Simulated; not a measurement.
**The vacancy V_Ga in Al3GaN4 (Pm) at charge 0**

How does the lattice of Al3GaN4 (Pm) respond to V_Ga at charge 0, and which states lie at the filling edge? The model is a cell of 96 host atoms with 1 Ga taken out.

Main program and level: unnamed code; plane-wave PAW DFT, PBEsol and r2SCAN; relaxation and single points of a defect supercell.

## Step 1: Set-up

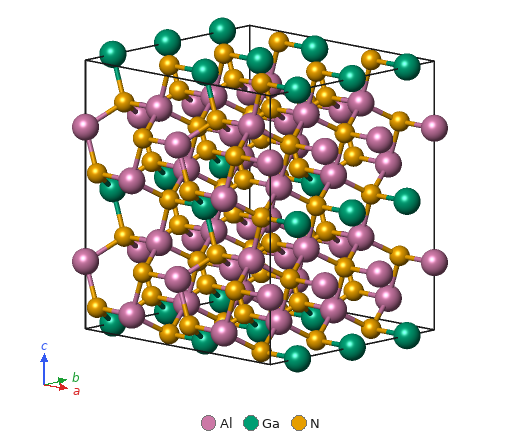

Start, viewed from a free direction; aluminium pink, gallium teal, nitrogen orange. Some periodic images of atoms are drawn too.

The cell holds 95 atoms: 36 Al, 11 Ga and 48 N. Cell: a = 10.087 Å, b = 9.390 Å, c = 10.836 Å, α = 90.0°, β = 90.0°, γ = 90.0°. It derives from Al3GaN4 (space group Pm). Nearest the centre at fractional (0.750, 0.667, 0.333): N71 at 1.93 Å, N86 at 1.93 Å, N87 at 1.94 Å, N84 at 1.96 Å, N37 at 3.09 Å, Al83 at 3.10 Å, Al66 at 3.10 Å, Al82 at 3.10 Å.

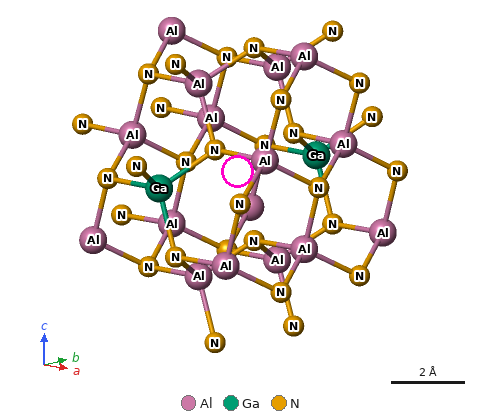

The atoms within 5 Å of the centre. A ring marks the centre wherever it is empty.

Screening for the image-charge correction: ε∞ = (4.99, 4.79, 4.80), ε0 = (9.98, 8.63, 8.67), from a response run on this crystal (DFPT, PBEsol) at that run's own cell.

The cell's shortest repeat is 9.4 Å.

The total moment is held at 3 μB.

## Step 2: Relaxing the atoms, PBEsol

Random displacements of about 0.05 Å break the site symmetry at the start, so that the relaxation can reach a distorted minimum if there is one. Forces are taken at one point at (¼, ¼, ¼). The moment is locked at 3 μB to get this spin state; other moments, where tried, are runs of their own.

File q0_M3.relax/input.yaml:

```yaml
crystal:
  lattice:
    - [5.04346018, 0.0, 0.00012639]
    - [0.0, 3.13005226, 0.0]
    - [-0.00322408, 0.0, 5.41800952]
  atoms:
    - { symbol: Al, position: [0.50022857, 0.5, 0.16733093] }
    - { symbol: Al, position: [0.00091951, 0.5, 0.83480524] }
    - { symbol: Al, position: [0.00108727, 0.0, 0.33169215] }
    - { symbol: Ga, position: [0.49941951, 0.0, 0.66620202] }
    - { symbol: "N", position: [0.11117457, 0.0, 0.66632662] }
    - { symbol: "N", position: [0.12245535, 0.5, 0.16715505] }
    - { symbol: "N", position: [0.6251239, 0.5, 0.84019356] }
    - { symbol: "N", position: [0.62319033, 0.0, 0.32629544] }
  supercell: [2, 3, 2]
  defects: [{ vacancy: 83 }]
basis:
  ecutwfc: 420
  xc_grid: 2
hamiltonian:
  xc: pbesol
kpoints:
  mp_grid: { grid: [1, 1, 1], shift: [0.25, 0.25, 0.25] }
magnetization:
  spin_polarized: true
  initial_magnetization: 3
  spin_locking: { lock_magnetization: hard }
scf:
  occupations: { method: fixed }
  max_iter: 100
output:
  forces: true
  charged_corrections: { epsilon: [4.99, 4.79, 4.8], static_epsilon: [9.98, 8.63, 8.67] }
relax:
  f_tol: 0.02
  max_steps: 80
  random_displacement: { amplitude: 0.05, seed: 976 }
checkpoint:
  write: "../q0_M3.relax.run"
  compress: false
  write_wavefunctions: true
  write_every: 100000
```

The run is started by

```console
dft run input.yaml --threads 4 --pin off --max-ram 14131MiB --backend cpu --events-out ev --progress --plain --runs-dir out
```

Numbers of over 12 decimals in the logs are rounded to 6 here.

The log of the run:

```text
[... repeated set-up lines and file paths are left out, and long positions are rounded to six places ...]
Engine: dft, aarch64-unknown-linux-gnu
Pseudopotentials: kind: paw
Pseudopotential: Al, paw, valence charge 3, recommended cutoff 420 eV (normal), Al.paw
Pseudopotential: Ga, paw, valence charge 13, recommended cutoff 420 eV (normal), Ga.paw
Pseudopotential: N, paw, valence charge 5, recommended cutoff 420 eV (normal), N.paw
Functional definition: PBEsol
  exchange = pbesol_x
  correlation = pbesol_c
Crystal: 95 atoms, lattice volume = 1026.364 Å³
Basis set: ecut = 420 eV, 20007 PW (Γ), exchange–correlation on 144×128×150 points (8 copies of the dense FFT grid, shifted against one another)
Bands: 342, of which v1, the nominal top of the filled ones, is band 246 counted from 1 (245 counted from 0)
Symmetry: 1 space group operations
k-points: 1
Non-local potential: Al, projectors of the file, l = 0: 2, l = 1: 2, l = 2: 1
Non-local potential: Ga, projectors of the file, l = 0: 2, l = 1: 2, l = 2: 3, l = 3: 1
Non-local potential: N, projectors of the file, l = 0: 2, l = 1: 2, l = 2: 1
PAW form: soft (Blöchl's): semilocal exchange-correlation on the pseudo side does not see the compensation charge
PAW frozen core: Al, regenerated for the run's functional, and the local potential with it (the file was generated under x = pbe(κ = 0.804, μ = 0.219515), c = pbe(β = 0.066725))
PAW frozen core: Ga, regenerated for the run's functional, and the local potential with it (the file was generated under x = pbe(κ = 0.804, μ = 0.219515), c = pbe(β = 0.066725))
PAW frozen core: N, regenerated for the run's functional, and the local potential with it (the file was generated under x = pbe(κ = 0.804, μ = 0.219515), c = pbe(β = 0.066725))
PAW one-centre angular grid: Al, 110 points (default); XC on 64 Gauss nodes
PAW one-centre angular grid: Ga, 590 points (default); XC on 64 Gauss nodes
PAW one-centre angular grid: N, 110 points (default); XC on 64 Gauss nodes
Initial density: superposition of atomic densities (chi_scale 0.1, normalization cell, long waves kept (reshape's long-wave potential 0.35 eV rms))
Starting moments: Σ|m| = 3 μB on 95 of 95 sites
Initial wavefunctions: pseudopotential atomic-orbital guess
Functional: x = pbesol(κ = 0.804, μ = 0.123457), c = pbesol(β = 0.046)
SCF iter   1: F=—  HF=-78387.330271 eV  |F-HF|=—  |Δ(HF+E_count)|=         —  Δρ=6.40e-2 (↑6.08e-2 ↓6.40e-2)  dr2=1.73e2  dr2_m=1.47e0  M=3.000 μB ∫|m|=3.074 μB  β_m=0.30  ethr=3.10e-3  ⟨swp⟩=5.0  Hψ=2067  notcnv=0  defer=184
preconditioner: auto → Resta (q_TF=auto, 2.413 Å⁻¹)  ε∞=3.7  [insulator: Δε(μ)=0.858 eV  Ē_g=15.604 eV  n_scr=248 (ndim 8)  ℏωp=25.7 eV  f_vac=0.000  ε∞_Penn≈3.7]
spin=Collinear: Resta preconditioning applied to the charge; magnetization (m = ρ↑ − ρ↓) channel mixes plain (no charge-response kernel on spin).
SCF iter   2: F=—  HF=-78348.746850 eV  |F-HF|=—  |Δ(HF+E_count)|=    3.86e1  Δρ=3.43e-2 (↑3.23e-2 ↓3.43e-2)  dr2=4.58e1  dr2_m=7.06e-1  M=3.000 μB ∫|m|=3.055 μB  β_m=0.44  ethr=3.10e-3  ⟨swp⟩=2.0  Hψ=1198  notcnv=0  defer=188
SCF iter   3: F=—  HF=-78335.745880 eV  |F-HF|=—  |Δ(HF+E_count)|=    1.30e1  Δρ=1.30e-2 (↑1.26e-2 ↓1.30e-2)  dr2=3.89e0  dr2_m=9.47e-2  M=3.000 μB ∫|m|=3.110 μB  β_m=0.67  ethr=3.10e-3  ⟨swp⟩=2.0  Hψ=1023  notcnv=0  defer=188
SCF iter   4: F=—  HF=-78334.925280 eV  |F-HF|=—  |Δ(HF+E_count)|=   8.21e-1  Δρ=4.42e-3 (↑2.80e-3 ↓4.42e-3)  dr2=6.54e-1  dr2_m=1.62e-2  M=3.000 μB ∫|m|=3.201 μB  β_m=0.57  ethr=7.92e-4  ⟨swp⟩=3.0  Hψ=1188  notcnv=0  defer=188
SCF iter   5: F=—  HF=-78334.845754 eV  |F-HF|=—  |Δ(HF+E_count)|=   7.95e-2  Δρ=1.33e-3 (↑1.13e-3 ↓1.33e-3)  dr2=4.88e-2  dr2_m=1.18e-3  M=3.000 μB ∫|m|=3.214 μB  β_m=0.69  ethr=1.33e-4  ⟨swp⟩=2.5  Hψ=939  notcnv=0  defer=189
SCF iter   6: F=—  HF=-78334.857421 eV  |F-HF|=—  |Δ(HF+E_count)|=   1.17e-2  Δρ=5.28e-4 (↑4.61e-4 ↓5.28e-4)  dr2=7.22e-3  dr2_m=7.87e-5  M=3.000 μB ∫|m|=3.227 μB  β_m=0.73  ethr=9.93e-6  ⟨swp⟩=2.5  Hψ=950  notcnv=0  defer=189
SCF iter   7: F=—  HF=-78334.858700 eV  |F-HF|=—  |Δ(HF+E_count)|=   1.28e-3  Δρ=3.46e-4 (↑1.88e-4 ↓3.46e-4)  dr2=3.84e-3  dr2_m=1.16e-4  M=3.000 μB ∫|m|=3.231 μB  β_m=0.60  ethr=1.47e-6  ⟨swp⟩=2.0  Hψ=1161  notcnv=0  defer=189
SCF iter   8: F=—  HF=-78334.858178 eV  |F-HF|=—  |Δ(HF+E_count)|=   5.22e-4  Δρ=8.79e-5 (↑6.56e-5 ↓8.79e-5)  dr2=2.37e-4  dr2_m=6.48e-6  M=3.000 μB ∫|m|=3.231 μB  β_m=0.64  ethr=7.82e-7  ⟨swp⟩=2.0  Hψ=890  notcnv=0  defer=189
SCF iter   9: F=—  HF=-78334.858216 eV  |F-HF|=—  |Δ(HF+E_count)|=   3.79e-5  Δρ=3.82e-5 (↑3.16e-5 ↓3.82e-5)  dr2=5.15e-5  dr2_m=1.09e-6  M=3.000 μB ∫|m|=3.231 μB  β_m=0.67  ethr=4.84e-8  ⟨swp⟩=2.0  Hψ=950  notcnv=0  defer=189
SCF iter  10: F=-78334.858226 eV  HF=-78334.858228 eV  |F-HF|=1.20e-6  |Δ(HF+E_count)|=   1.19e-5  Δρ=1.33e-5 (↑1.19e-5 ↓1.33e-5)  dr2=6.36e-6  dr2_m=9.12e-8  M=3.000 μB ∫|m|=3.232 μB  ethr=2.04e-9  ⟨swp⟩=2.0  Hψ=2108  notcnv=0
SCF 1 converged in 10 iterations: F = -78334.858226 eV  dr2 = 6.36e-6
  greatest PAW one-centre occupation: 0.996 electrons in one spin orbital (limit 2), on the Ga atom at site 67 (counted from 0), in its partial waves of l = 2
relax step   1: F+E_penalty+E_count = -78334.85822644 eV  Δ(F+E_penalty+E_count) = +0.000e0 eV  max|allowed force component| = 1.631e0 eV/Å  Δτ_max = 0.0000 Å  (10 SCF iters, dr2 threshold 1.00e-5 eV, accepted)
[... the SCF cycles and remarks between the steps are left out from here to the last step ...]
relax step   2: F+E_penalty+E_count = -78336.59100275 eV  Δ(F+E_penalty+E_count) = -1.733e0 eV  max|allowed force component| = 1.101e0 eV/Å  Δτ_max = 0.1099 Å  (6 SCF iters, dr2 threshold 1.00e-4 eV, accepted)
relax step   3: F+E_penalty+E_count = -78337.31545362 eV  Δ(F+E_penalty+E_count) = -7.245e-1 eV  max|allowed force component| = 1.203e-1 eV/Å  Δτ_max = 0.0750 Å  (6 SCF iters, dr2 threshold 7.57e-5 eV, accepted)
relax step   4: F+E_penalty+E_count = -78337.32378330 eV  Δ(F+E_penalty+E_count) = -8.330e-3 eV  max|allowed force component| = 2.701e-2 eV/Å  Δτ_max = 0.0109 Å  (6 SCF iters, dr2 threshold 9.05e-7 eV, accepted)
SCF iter   1: F=—  HF=-78337.324070 eV  |F-HF|=—  |Δ(HF+E_count)|=         —  Δρ=2.27e-4 (↑1.67e-4 ↓2.27e-4)  dr2=6.70e-4  dr2_m=7.73e-5  M=3.000 μB ∫|m|=3.225 μB  β_m=0.30  ethr=1.17e-6  ⟨swp⟩=4.0  Hψ=1333  notcnv=0  defer=189
SCF iter   2: F=—  HF=-78337.324014 eV  |F-HF|=—  |Δ(HF+E_count)|=   5.59e-5  Δρ=1.54e-4 (↑1.15e-4 ↓1.54e-4)  dr2=2.83e-4  dr2_m=3.83e-5  M=3.000 μB ∫|m|=3.225 μB  β_m=0.56  ethr=1.37e-7  ⟨swp⟩=1.0  Hψ=700  notcnv=0  defer=185
SCF iter   3: F=—  HF=-78337.323995 eV  |F-HF|=—  |Δ(HF+E_count)|=   1.93e-5  Δρ=5.13e-5 (↑3.05e-5 ↓5.13e-5)  dr2=6.84e-5  dr2_m=3.63e-6  M=3.000 μB ∫|m|=3.225 μB  β_m=0.51  ethr=5.76e-8  ⟨swp⟩=2.0  Hψ=943  notcnv=0  defer=185
SCF iter   4: F=—  HF=-78337.324115 eV  |F-HF|=—  |Δ(HF+E_count)|=   1.21e-4  Δρ=1.27e-5 (↑9.18e-6 ↓1.27e-5)  dr2=3.59e-6  dr2_m=2.52e-7  M=3.000 μB ∫|m|=3.225 μB  β_m=0.67  ethr=1.39e-8  ⟨swp⟩=2.0  Hψ=880  notcnv=0  defer=185
SCF iter   5: F=—  HF=-78337.324116 eV  |F-HF|=—  |Δ(HF+E_count)|=   2.81e-7  Δρ=4.53e-6 (↑4.05e-6 ↓4.53e-6)  dr2=7.68e-7  dr2_m=1.77e-8  M=3.000 μB ∫|m|=3.225 μB  β_m=0.64  ethr=7.30e-10  ⟨swp⟩=2.0  Hψ=950  notcnv=0  defer=185
SCF iter   6: F=-78337.324116 eV  HF=-78337.324116 eV  |F-HF|=1.19e-8  |Δ(HF+E_count)|=   1.42e-7  Δρ=1.00e-6 (↑9.71e-7 ↓1.00e-6)  dr2=3.57e-8  dr2_m=1.50e-9  M=3.000 μB ∫|m|=3.225 μB  ethr=2.04e-11  ⟨swp⟩=2.0  Hψ=1757  notcnv=0
SCF 5 converged in 6 iterations: F = -78337.324116 eV  dr2 = 3.57e-8
relax step   5: F+E_penalty+E_count = -78337.32411557 eV  Δ(F+E_penalty+E_count) = -3.323e-4 eV  max|allowed force component| = 1.522e-2 eV/Å  Δτ_max = 0.0033 Å  (6 SCF iters, accepted)
NSCF: frozen V_eff on 1 k-points
the band table was solved once a step of the walk had ended and its energy, with any forces and stress, was formed, with the checks that follow a solve (3291 applications of the Hamiltonian). They found nothing against the state; [...]
SCF converged after 6 iterations
Stability checked in part: among states of this total moment the steps that led to this state did not find it unstable. No probe was made; neither looks for a lower state of another moment (fixed_total_moment; see scf.lower_state_search)
Magnetization: 3.0000 μB (247.0000 up, 244.0000 down)
Absolute magnetization: 3.2308 μB (∫|ρ↑−ρ↓|, with the PAW one-centre terms)
Spin contamination: 0.0139 ħ² per cell (⟨S²⟩ above its minimum at these occupations)
Per-site moments (μB) at R_I (Å): [(7.772902827596421e-6, 0.775637), (-0.000126611, 0.782233), (6.391567586729094e-5, 0.781673), [... 92 left out ...]
Free energy (F): -78337.324116 eV
Harris-Foulkes:  -78337.324116 eV  (|F-HF|=1.19e-8)
Internal energy: -78337.324116 eV  (E = F + TS)
E sigma→0 (E₀):  -78337.324116 eV
Fermi energy:    7.323918 (↑ 7.287228, ↓ 7.323918) eV
--- Per-component energies (eV) ---
  E_band       = 184.902012
  E_kinetic    = 8547.586525
  E_local      = -36672.900226  (includes V_loc(G=0)·N_el)
  E_nonlocal   = 7284.149687
  E_hartree    = 16051.070083
  E_xc         = -5083.263139
  E_vxc        = -5409.592652  (∫ρ·V_xc dr)
  E_paw        = -43756.944878  (= ΣΔE_a)
  E_vpaw       = -5666.486108  (= ΣTr[D̂ρ^β])
  E_aug_tail   = 0.003610  (compensation charges beyond the density's cutoff)
  E_ewald      = -24718.556282
  E_core_change = 11.530504  (= ΣΔE_core)
  E_smearing   = -0.000000  (= −TS)
  E_closure    = 0.000000  (closes the sum)
  Σ components = -78337.324116   (vs F -78337.324116, Δ=0.00e0)
--- Forces (eV/Å), atoms counted from 1 ---
  atom   1  Al     0.00116538     0.00266076     0.00128801
  atom   2  Al    -0.00592685    -0.00051638     0.00120462
  [... 15 atoms left out ...]
  atom  18  Al    -0.00219851    -0.00222329     0.00296027
  [... 15 atoms left out ...]
  atom  34  Al     0.00038945     0.00062210     0.00523180
  [... 2 atoms left out ...]
  atom  37  N     -0.00015173    -0.00011361    -0.00243694
  [... 28 atoms left out ...]
  atom  66  Al     0.00233010    -0.00141446     0.00382567
  [... 4 atoms left out ...]
  atom  71  N     -0.00147554    -0.00429222    -0.00494633
  [... 10 atoms left out ...]
  atom  82  Al    -0.00180938    -0.00051623    -0.00114519
  atom  83  Al     0.00091622    -0.00166901     0.00781349
  atom  84  N      0.00118031     0.00227696    -0.00125900
  [... 1 atom left out ...]
  atom  86  N      0.00181192    -0.00526325    -0.00091181
  atom  87  N     -0.00284499     0.00052959     0.00024854
  [... 8 atoms left out ...]
  max |Σ_I F_I| component: 9.61e-5 eV/Å
--- Band table (eV) ---
  k-point 0 ↑: bands = ["-7.7671", "-7.4478", "-7.3868", "-7.3231", [... 334 left out ...] "17.2260", "17.2471", "17.2856", "17.3297"]
  k-point 0 ↓: bands = ["-7.7363", "-7.4162", "-7.3502", "-7.2857", [... 334 left out ...] "17.2468", "17.2712", "17.3101", "17.3569"]
--- Relaxed structure (5 steps of the walk, 5 accepted, 0 SCFs on fresh bases) ---
  F+E_penalty+E_count = -78337.32411557 eV   max|allowed force component| = 1.522e-2 eV/Å
  atoms:
    - { symbol: Al, position: [0.250189, 0.166475, 0.083223] }
    - { symbol: Al, position: [0.000808, 0.166489, 0.416581] }
    [... 15 atoms left out ...]
    - { symbol: Al, position: [0.001992, 0.500986, 0.416194] }
    [... 15 atoms left out ...]
    - { symbol: Al, position: [0.002481, 0.831805, 0.416173] }
    [... 2 atoms left out ...]
    - { symbol: N, position: [0.058045, 0.666393, 0.332559] }
    [... 28 atoms left out ...]
    - { symbol: Al, position: [0.503161, 0.498377, 0.418060] }
    [... 4 atoms left out ...]
    - { symbol: N, position: [0.817096, 0.487019, 0.426340] }
    [... 10 atoms left out ...]
    - { symbol: Al, position: [0.503202, 0.834629, 0.418053] }
    - { symbol: Al, position: [0.503364, 0.666508, 0.164182] }
    - { symbol: N, position: [0.540902, 0.666527, 0.333139] }
    [... 1 atom left out ...]
    - { symbol: N, position: [0.817358, 0.846310, 0.426532] }
    - { symbol: N, position: [0.817283, 0.666638, 0.147965] }
    [... 8 atoms left out ...]
```

It took 3.4 min on 4 threads of Arm Neoverse V2, shared host; peak memory 3.7 GiB.

The steps of the relaxation:

```csv
step,energy less that of the first step (eV),largest force component (eV/Å)
1,0.0000,1.6309
2,-1.7328,1.1006
3,-2.4572,0.1203
4,-2.4656,0.0270
5,-2.4659,0.0152
```

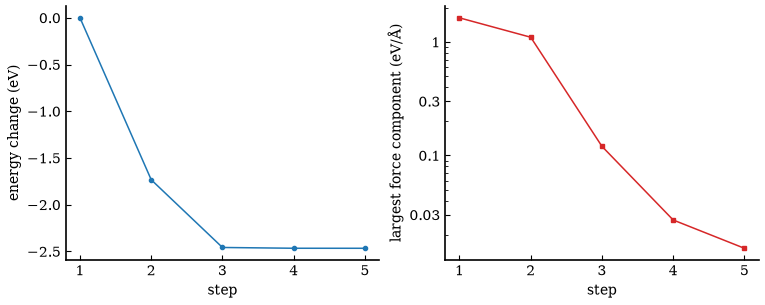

Energy and largest force along the relaxation.

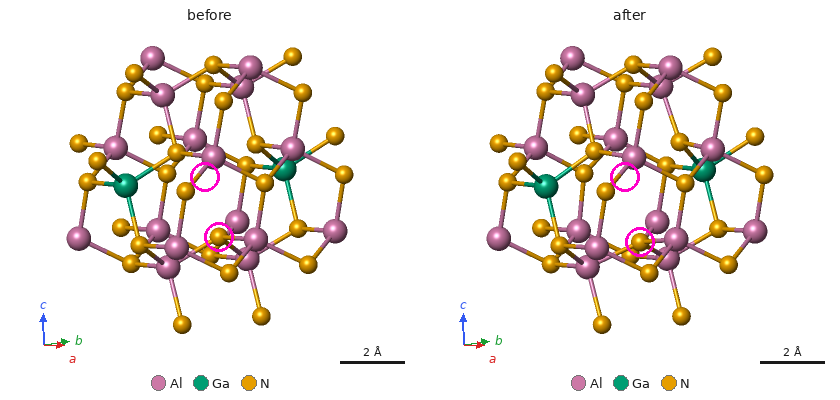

Before and after: the atoms that start within 5 Å of the centre. N87, which moves most, is ringed if it is among them. A ring with no atom in it marks the empty centre.

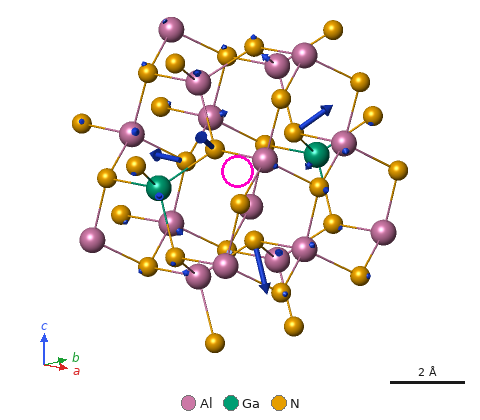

Displacements in the relaxation from the typed sites near the centre, exaggerated, the mean shift taken out; the longest in the cell stands for 0.17 Å. A ring marks the centre wherever it is empty.

The atoms that moved most (Å, from the sites as typed, ahead of the random displacement, the mean shift of all atoms taken out):

```csv
atom,dx,dy,dz,length
N87,0.053,0.002,-0.161,0.170
N84,-0.153,0.001,0.003,0.153
N86,0.044,0.124,0.073,0.150
N71,0.041,-0.120,0.071,0.145
Al88,-0.020,-0.018,0.020,0.034
Ga36,0.032,-0.001,-0.001,0.032
Ga68,-0.013,0.016,-0.023,0.031
Ga52,-0.014,-0.010,-0.025,0.030
```

The largest force component ends at 0.0152 eV/Å, within the tolerance of 0.02 eV/Å. The energy fell by 2.47 eV, counted from the randomly displaced start.

The atoms nearest to the centre after the run:

```csv
atom,distance (Å)
N71,2.080
N86,2.082
N84,2.106
N87,2.119
Al83,3.085
Al82,3.085
Al66,3.087
N37,3.110
Al18,3.115
Ga68,3.117
Al34,3.117
Ga52,3.118
Al35,3.126
Al81,3.127
Al65,3.130
Al88,3.138
```

(Part 1 of 2 ends here.)

[Logs are printed without paths, hosts, clocks, repeated set-up lines and the standing remarks that a program may print on its own settings, such as how far it seeks lower states.]

[Hosts, paths, dates, database ids (printed as entryN), source tags and the programs' standing remarks are cut or masked in the printed files.]

[A defect's name tells the site on which it was built; relaxed atoms can leave that site.]

[For some hosts the program warned that the k-mesh of the response run may be too coarse for force constants and the static dielectric constant; such warnings are not shown here.]
